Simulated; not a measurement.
# From density of states to photoemission: KF

Carobbiite (KF) in the cubic space group Fm3̄m; a = 5.344 Å. Computed with r²SCAN (a plane-wave cutoff of 500 eV and 10 × 10 × 10 k-points); the density of states was taken on 16 × 16 × 16 k-points. Each shell's density of states is weighted with its atomic cross section and its angular factor (unpolarised light, analyser at 45°) and broadened (Gaussian of 0.6 eV, Lorentzian of 0.1 eV growing by 0.05 eV per eV of depth).

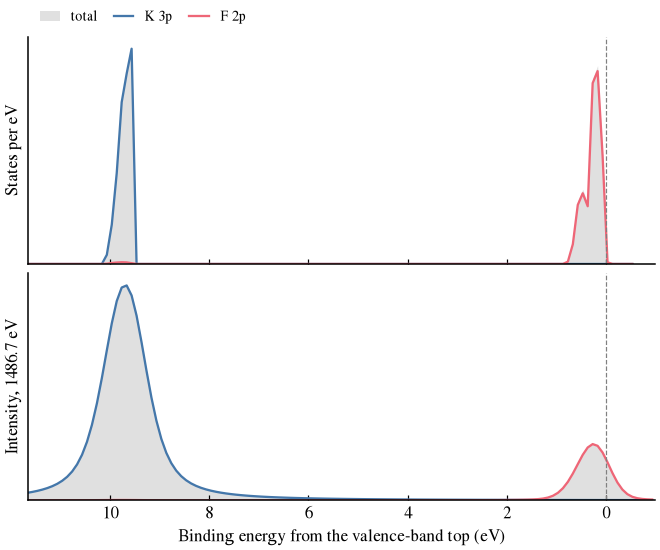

Of the filled states in the plot 49 % are F 2p, but they give 14 % of the intensity that these states yield at 1486.7 eV, since their cross section per electron is small. In the plot the spectrum peaks at 0.3 eV (F 2p, 98 %) and 9.7 eV (K 3p, 99 %). Deeper filled states (mostly F 2s, near 19.8 eV) aren't shown.

Measured spectra hold satellites and a background too, and their peaks are shifted by self-energy effects.

Cost of the run (SCF, bands and DOS, r2SCAN, KF, 2 atoms, k-mesh 10×10×10, cutoff 500 eV, dense mesh 16×16×16): 4.8 s of wall time on 2 threads of Arm Neoverse V2, shared host.
